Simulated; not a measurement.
**Molecular dynamics of C2H4O3Si (part 1 of 2)**

- system: C2H4O3Si
- method: RKS PBE/6-31G*

The geometry comes from this level: PBE0-D4/def2-TZVP. Figures and captions count atoms from 1; the log counts them from 0 in places.

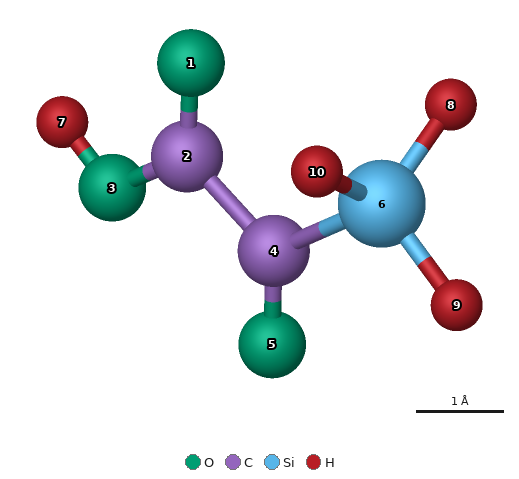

**Figure 1.** The structure as given in the input (ball-and-stick view, seen at a tilt; atoms are numbered from 1 in the order of the input). Bond lengths as drawn: C–C 1.54 Å, C–O 1.20 to 1.32 Å, C–Si 1.94 Å, H–O 0.97 Å and H–Si 1.48 Å.

Summary:

| quantity | value |
| --- | --- |
| outcome | finished |
| mean temperature over the second half | 289 K |
| trajectory | 50 steps, 50 fs |
| ensemble | nve |
| temperature in the input | 500 K |
| time step | 1 fs |
| potential energy (last step) | −16143.3974 eV |
| SCF solution under orbital rotations (last step) | stable |
| largest force (length of the vector) (last step) | 1.943 eV/Å |
| dipole moment (last step) | 0.91 D |
| hardware | 4 threads of Arm Neoverse V2, 23 GiB of memory available, shared host |
| wall time | 49 s (CPU time 3 min) |
| peak memory | 0.14 GiB |

Remarks:

So short a trajectory is not equilibrated.

Input:
```yaml
crystal:
  periodic: [false, false, false]
  atoms:
    - {symbol: O, position_ang: [0.791245, -1.568408, -0.074298]}
    - {symbol: C, position_ang: [0.650980, -0.659155, -0.848907]}
    - {symbol: O, position_ang: [1.117825, -0.627258, -2.088079]}
    - {symbol: C, position_ang: [-0.124766, 0.598600, -0.426296]}
    - {symbol: O, position_ang: [-0.286805, 1.516490, -1.181906]}
    - {symbol: Si, position_ang: [-0.788498, 0.536860, 1.393101]}
    - {symbol: H, position_ang: [1.584629, -1.461228, -2.246061]}
    - {symbol: H, position_ang: [-1.724820, -0.604212, 1.533385]}
    - {symbol: H, position_ang: [-1.490980, 1.822428, 1.614963]}
    - {symbol: H, position_ang: [0.354389, 0.394883, 2.326902]}
basis:
  gaussian: {orbitals: "6-31G*"}
hamiltonian: {xc: {name: PBE}}
md: {timestep: 1 fs, n_steps: 50, ensemble: nve, temperature: 500, initial_velocities: maxwell_boltzmann, seed: 997}
```

Launch command:
```bash
dft run in.yaml --threads 4 --pin off --events-out ev --progress --plain --max-ram 10444MiB
```

What the program printed:
```
Functional definition: PBE
  name "PBE"
  cite "Perdew, Burke & Ernzerhof, Phys. Rev. Lett. 77, 3865 (1996) doi:10.1103/PhysRevLett.77.3865"
  parent pbe
  parameter kappa = 0.804
  parameter beta = 0.06672455060314922
  exchange = pbe_x(kappa = kappa, mu = beta*pi^2/3)
  correlation = pbe_c(beta = beta)
1113 factors; their error is unknown
mean field evaluation 1: about -16136.5566 eV, gradient 6.3e1 eV
mean field evaluation 2: about -16112.3684 eV, gradient 1.3e2 eV
mean field evaluation 4: about -16143.4410 eV, gradient 9.6e0 eV
mean field evaluation 8: about -16143.6076 eV, gradient 1.3e-1 eV
mean field evaluation 16: about -16143.5197 eV, gradient 6.0e-4 eV
mean field -16143.51968738 eV, -593.2634060406 hartree, gradient 5.9e-5 eV, S^2 0.000000; 0 other end points of the search recorded, 0 dependent functions left out
the calculation of the forces begins
reference -16143.51971787 eV, -593.2634071609 hartree; 27, 27 occupied and 75, 75 virtual orbitals, 1113 factors
md step     0: t =     0.00 fs  T =   500.0 K  F+E_penalty+E_count = -16143.51968738 eV  E_kin = 0.517040 eV  conserved = -16143.00264738 eV  (29 SCF iters)
these checks for a lower state are left out or cut short: starts, cluster_reference, orbital_swaps, neighbouring_geometries, increment
1113 factors; their error is unknown
mean field -16143.49155412 eV, -593.2623721625 hartree, gradient 1.3e-5 eV, S^2 0.000000; 0 other end points of the search recorded, 0 dependent functions left out
the calculation of the forces begins
reference -16143.49158466 eV, -593.2623732845 hartree; 27, 27 occupied and 75, 75 virtual orbitals, 1113 factors
md step     1: t =     1.00 fs  T =   474.1 K  F+E_penalty+E_count = -16143.49155412 eV  E_kin = 0.490269 eV  conserved = -16143.00128551 eV  (33 SCF iters)
[... from here on the SCF iterations and repeated set-up lines of each step are left out, up to the last step ...]
md step     2: t =     2.00 fs  T =   430.2 K  F+E_penalty+E_count = -16143.44468327 eV  E_kin = 0.444867 eV  conserved = -16142.99981586 eV  (34 SCF iters)
md step     3: t =     3.00 fs  T =   392.1 K  F+E_penalty+E_count = -16143.40415415 eV  E_kin = 0.405464 eV  conserved = -16142.99868998 eV  (35 SCF iters)
md step     4: t =     4.00 fs  T =   375.2 K  F+E_penalty+E_count = -16143.38719366 eV  E_kin = 0.387974 eV  conserved = -16142.99921945 eV  (33 SCF iters)
md step     5: t =     5.00 fs  T =   373.0 K  F+E_penalty+E_count = -16143.38652824 eV  E_kin = 0.385678 eV  conserved = -16143.00085048 eV  (34 SCF iters)
md step     6: t =     6.00 fs  T =   363.4 K  F+E_penalty+E_count = -16143.37756894 eV  E_kin = 0.375762 eV  conserved = -16143.00180710 eV  (35 SCF iters)
md step     7: t =     7.00 fs  T =   329.9 K  F+E_penalty+E_count = -16143.34284780 eV  E_kin = 0.341145 eV  conserved = -16143.00170230 eV  (34 SCF iters)
md step     8: t =     8.00 fs  T =   271.1 K  F+E_penalty+E_count = -16143.28099591 eV  E_kin = 0.280381 eV  conserved = -16143.00061482 eV  (33 SCF iters)
md step     9: t =     9.00 fs  T =   202.8 K  F+E_penalty+E_count = -16143.20810433 eV  E_kin = 0.209706 eV  conserved = -16142.99839799 eV  (34 SCF iters)
md step    10: t =    10.00 fs  T =   155.3 K  F+E_penalty+E_count = -16143.15727638 eV  E_kin = 0.160558 eV  conserved = -16142.99671867 eV  (34 SCF iters)
md step    11: t =    11.00 fs  T =   149.7 K  F+E_penalty+E_count = -16143.15246124 eV  E_kin = 0.154761 eV  conserved = -16142.99770044 eV  (35 SCF iters)
md step    12: t =    12.00 fs  T =   174.5 K  F+E_penalty+E_count = -16143.18009351 eV  E_kin = 0.180435 eV  conserved = -16142.99965866 eV  (35 SCF iters)
md step    13: t =    13.00 fs  T =   203.4 K  F+E_penalty+E_count = -16143.21096673 eV  E_kin = 0.210379 eV  conserved = -16143.00058769 eV  (34 SCF iters)
md step    14: t =    14.00 fs  T =   220.9 K  F+E_penalty+E_count = -16143.22946414 eV  E_kin = 0.228436 eV  conserved = -16143.00102833 eV  (34 SCF iters)
md step    15: t =    15.00 fs  T =   220.1 K  F+E_penalty+E_count = -16143.22915632 eV  E_kin = 0.227641 eV  conserved = -16143.00151542 eV  (34 SCF iters)
md step    16: t =    16.00 fs  T =   197.5 K  F+E_penalty+E_count = -16143.20542645 eV  E_kin = 0.204196 eV  conserved = -16143.00123052 eV  (35 SCF iters)
md step    17: t =    17.00 fs  T =   161.3 K  F+E_penalty+E_count = -16143.16607372 eV  E_kin = 0.166793 eV  conserved = -16142.99928071 eV  (30 SCF iters)
md step    18: t =    18.00 fs  T =   140.7 K  F+E_penalty+E_count = -16143.14233142 eV  E_kin = 0.145541 eV  conserved = -16142.99679043 eV  (34 SCF iters)
md step    19: t =    19.00 fs  T =   168.3 K  F+E_penalty+E_count = -16143.17084237 eV  E_kin = 0.174031 eV  conserved = -16142.99681181 eV  (34 SCF iters)
md step    20: t =    20.00 fs  T =   241.5 K  F+E_penalty+E_count = -16143.24992631 eV  E_kin = 0.249691 eV  conserved = -16143.00023564 eV  (34 SCF iters)
md step    21: t =    21.00 fs  T =   315.0 K  F+E_penalty+E_count = -16143.32881760 eV  E_kin = 0.325691 eV  conserved = -16143.00312683 eV  (35 SCF iters)
md step    22: t =    22.00 fs  T =   348.1 K  F+E_penalty+E_count = -16143.36265138 eV  E_kin = 0.360009 eV  conserved = -16143.00264234 eV  (34 SCF iters)
md step    23: t =    23.00 fs  T =   343.0 K  F+E_penalty+E_count = -16143.35507923 eV  E_kin = 0.354640 eV  conserved = -16143.00043925 eV  (35 SCF iters)
md step    24: t =    24.00 fs  T =   327.8 K  F+E_penalty+E_count = -16143.33792963 eV  E_kin = 0.338976 eV  conserved = -16142.99895356 eV  (35 SCF iters)
md step    25: t =    25.00 fs  T =   324.3 K  F+E_penalty+E_count = -16143.33433459 eV  E_kin = 0.335313 eV  conserved = -16142.99902129 eV  (35 SCF iters)
md step    26: t =    26.00 fs  T =   333.0 K  F+E_penalty+E_count = -16143.34424424 eV  E_kin = 0.344346 eV  conserved = -16142.99989859 eV  (35 SCF iters)
md step    27: t =    27.00 fs  T =   343.4 K  F+E_penalty+E_count = -16143.35525378 eV  E_kin = 0.355142 eV  conserved = -16143.00011171 eV  (34 SCF iters)
md step    28: t =    28.00 fs  T =   352.0 K  F+E_penalty+E_count = -16143.36368419 eV  E_kin = 0.364013 eV  conserved = -16142.99967096 eV  (34 SCF iters)
md step    29: t =    29.00 fs  T =   361.0 K  F+E_penalty+E_count = -16143.37384252 eV  E_kin = 0.373258 eV  conserved = -16143.00058454 eV  (34 SCF iters)
md step    30: t =    30.00 fs  T =   358.6 K  F+E_penalty+E_count = -16143.37314866 eV  E_kin = 0.370841 eV  conserved = -16143.00230798 eV  (35 SCF iters)
md step    31: t =    31.00 fs  T =   327.9 K  F+E_penalty+E_count = -16143.34087462 eV  E_kin = 0.339049 eV  conserved = -16143.00182555 eV  (34 SCF iters)
md step    32: t =    32.00 fs  T =   279.9 K  F+E_penalty+E_count = -16143.28827930 eV  E_kin = 0.289413 eV  conserved = -16142.99886608 eV  (34 SCF iters)
md step    33: t =    33.00 fs  T =   255.6 K  F+E_penalty+E_count = -16143.26095797 eV  E_kin = 0.264282 eV  conserved = -16142.99667584 eV  (34 SCF iters)
md step    34: t =    34.00 fs  T =   282.9 K  F+E_penalty+E_count = -16143.29083849 eV  E_kin = 0.292577 eV  conserved = -16142.99826130 eV  (35 SCF iters)
md step    35: t =    35.00 fs  T =   340.1 K  F+E_penalty+E_count = -16143.35387373 eV  E_kin = 0.351698 eV  conserved = -16143.00217540 eV  (30 SCF iters)
md step    36: t =    36.00 fs  T =   374.3 K  F+E_penalty+E_count = -16143.39126093 eV  E_kin = 0.387091 eV  conserved = -16143.00417011 eV  (34 SCF iters)
md step    37: t =    37.00 fs  T =   356.8 K  F+E_penalty+E_count = -16143.37137975 eV  E_kin = 0.368991 eV  conserved = -16143.00238858 eV  (34 SCF iters)
md step    38: t =    38.00 fs  T =   306.9 K  F+E_penalty+E_count = -16143.31710046 eV  E_kin = 0.317318 eV  conserved = -16142.99978290 eV  (34 SCF iters)
md step    39: t =    39.00 fs  T =   256.4 K  F+E_penalty+E_count = -16143.26453593 eV  E_kin = 0.265097 eV  conserved = -16142.99943893 eV  (34 SCF iters)
md step    40: t =    40.00 fs  T =   213.9 K  F+E_penalty+E_count = -16143.22067847 eV  E_kin = 0.221159 eV  conserved = -16142.99951970 eV  (34 SCF iters)
md step    41: t =    41.00 fs  T =   180.5 K  F+E_penalty+E_count = -16143.18515272 eV  E_kin = 0.186680 eV  conserved = -16142.99847246 eV  (35 SCF iters)
md step    42: t =    42.00 fs  T =   169.0 K  F+E_penalty+E_count = -16143.17240162 eV  E_kin = 0.174758 eV  conserved = -16142.99764391 eV  (35 SCF iters)
md step    43: t =    43.00 fs  T =   189.1 K  F+E_penalty+E_count = -16143.19403333 eV  E_kin = 0.195595 eV  conserved = -16142.99843842 eV  (35 SCF iters)
md step    44: t =    44.00 fs  T =   229.1 K  F+E_penalty+E_count = -16143.23763122 eV  E_kin = 0.236876 eV  conserved = -16143.00075531 eV  (34 SCF iters)
md step    45: t =    45.00 fs  T =   257.7 K  F+E_penalty+E_count = -16143.26915684 eV  E_kin = 0.266523 eV  conserved = -16143.00263420 eV  (34 SCF iters)
md step    46: t =    46.00 fs  T =   253.8 K  F+E_penalty+E_count = -16143.26394040 eV  E_kin = 0.262484 eV  conserved = -16143.00145682 eV  (34 SCF iters)
md step    47: t =    47.00 fs  T =   236.5 K  F+E_penalty+E_count = -16143.24267832 eV  E_kin = 0.244582 eV  conserved = -16142.99809585 eV  (34 SCF iters)
md step    48: t =    48.00 fs  T =   249.6 K  F+E_penalty+E_count = -16143.25517536 eV  E_kin = 0.258151 eV  conserved = -16142.99702422 eV  (35 SCF iters)
md step    49: t =    49.00 fs  T =   308.1 K  F+E_penalty+E_count = -16143.31791317 eV  E_kin = 0.318570 eV  conserved = -16142.99934362 eV  (35 SCF iters)
these checks for a lower state are left out or cut short: starts, cluster_reference, orbital_swaps, neighbouring_geometries, increment
1113 factors; their error is unknown
mean field -16143.39740995 eV, -593.2589124277 hartree, gradient 1.5e-5 eV, S^2 0.000000; 0 other end points of the search recorded, 0 dependent functions left out
the calculation of the forces begins
reference -16143.39744087 eV, -593.2589135642 hartree; 27, 27 occupied and 75, 75 virtual orbitals, 1113 factors
1113 factors; their error is unknown
mean field evaluation 416: about -16140.9464 eV, gradient 3.5e1 eV
mean field -16143.39740995 eV, -593.2589124277 hartree, gradient 2.6e-5 eV, S^2 0.000000; 1 other end points of the search recorded, 0 dependent functions left out
the calculation of the forces begins
reference -16143.39744087 eV, -593.2589135642 hartree; 27, 27 occupied and 75, 75 virtual orbitals, 1113 factors
md step    50: t =    50.00 fs  T =   382.2 K  F+E_penalty+E_count = -16143.39740995 eV  E_kin = 0.395242 eV  conserved = -16143.00216798 eV  (31 SCF iters)
```

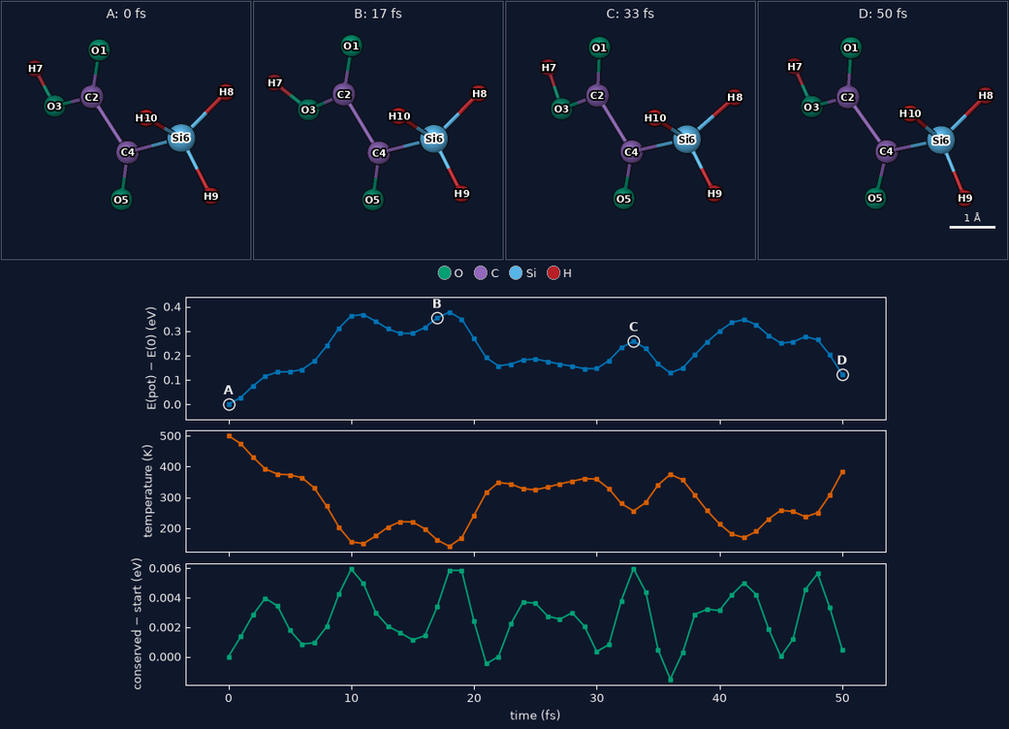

**Figure 2.** Frames of the molecular dynamics (ball-and-stick, seen at a tilt) above the curves, on which the letters mark them. The trajectory kept here has 51 frames over 50 fs. The temperature starts at 500 K, ranges from 141 to 500 K and averages 289 K over the second half. The potential energy ends 0.122 eV above its first value. The conserved quantity stays within 0.0075 eV. After an unweighted best fit of the last frame on the first, the root-mean-square displacement is 0.09 Å, and O1 has moved furthest (0.17 Å).

```
Total energy: -16143.39744087 eV, -593.2589135642 hartree
Atom 0 at     0.889189    -1.617437    -0.116565 Å, force    -0.149302     0.419070     0.089188 eV/Å
Atom 1 at     0.666992    -0.653746    -0.848849 Å, force     0.031064    -1.097518     0.001101 eV/Å
Atom 2 at     1.091741    -0.630279    -2.152647 Å, force    -0.176999    -0.149820     0.554480 eV/Å
Atom 3 at    -0.164251     0.583788    -0.377400 Å, force     1.332781     0.072308    -1.412121 eV/Å
Atom 4 at    -0.223536     1.496495    -1.199658 Å, force    -0.582159     0.134951     0.705664 eV/Å
Atom 5 at    -0.846839     0.583957     1.443302 Å, force     0.687312    -1.432583    -0.462787 eV/Å
Atom 6 at     1.517548    -1.529082    -2.272790 Å, force    -0.208950     0.630530     0.113806 eV/Å
Atom 7 at    -1.812337    -0.542345     1.495887 Å, force    -0.302283    -0.069286     0.092231 eV/Å
Atom 8 at    -1.444948     1.868956     1.552849 Å, force    -0.684813     1.320812     0.346924 eV/Å
Atom 9 at     0.223402     0.297652     2.448691 Å, force     0.053350     0.171536    -0.028486 eV/Å
Dipole moment:     0.008306    -0.153195     0.111453 e Å
```

Trajectory as extended XYZ (Å, eV, eV/Å), 20 of the 51 frames kept, from step=0 to step=50:
```
10
Properties=species:S:1:pos:R:3:forces:R:3 step=0 time_fs=0.0 energy=-16143.51969 temperature=500.0
O     0.7912   -1.5684   -0.0743    0.2597  -1.5940   1.3235
C     0.6510   -0.6592   -0.8489   -0.3931   0.9823  -0.2120
O     1.1178   -0.6273   -2.0881   -0.0414   0.8831  -0.9983
C    -0.1248    0.5986   -0.4263    0.1896  -1.0327   0.8374
O    -0.2868    1.5165   -1.1819   -0.2900   1.5348  -1.2123
Si   -0.7885    0.5369    1.3931    0.0477  -0.0676  -0.0397
H     1.5846   -1.4612   -2.2461    0.3762  -0.7168  -0.0729
H    -1.7248   -0.6042    1.5334   -0.1906  -0.1913   0.0822
H    -1.4910    1.8224    1.6150   -0.1325   0.2184   0.0706
H     0.3544    0.3949    2.3269    0.1743  -0.0160   0.2215
10
Properties=species:S:1:pos:R:3:forces:R:3 step=3 time_fs=3.0 energy=-16143.40415 temperature=392.1
O     0.7871   -1.5876   -0.0540    0.5886  -0.9603   0.3578
C     0.6806   -0.6747   -0.8441   -1.3622   1.2771   0.5385
O     1.0959   -0.6107   -2.1051    0.8459  -0.3118  -0.5228
C    -0.1326    0.6006   -0.4083    0.6162  -0.4801  -0.6561
O    -0.2837    1.5214   -1.1906   -0.1803   0.4222  -0.1530
Si   -0.7919    0.5430    1.3878    1.1187  -1.8078  -0.0369
H     1.6937   -1.3908   -2.2378   -0.2587   0.0419  -0.1258
H    -1.6937   -0.6194    1.5295   -0.3278  -0.2031   0.0657
H    -1.4362    1.7643    1.5802   -1.0845   1.9228   0.4358
H     0.3609    0.3518    2.3184    0.0442   0.0990   0.0966
```
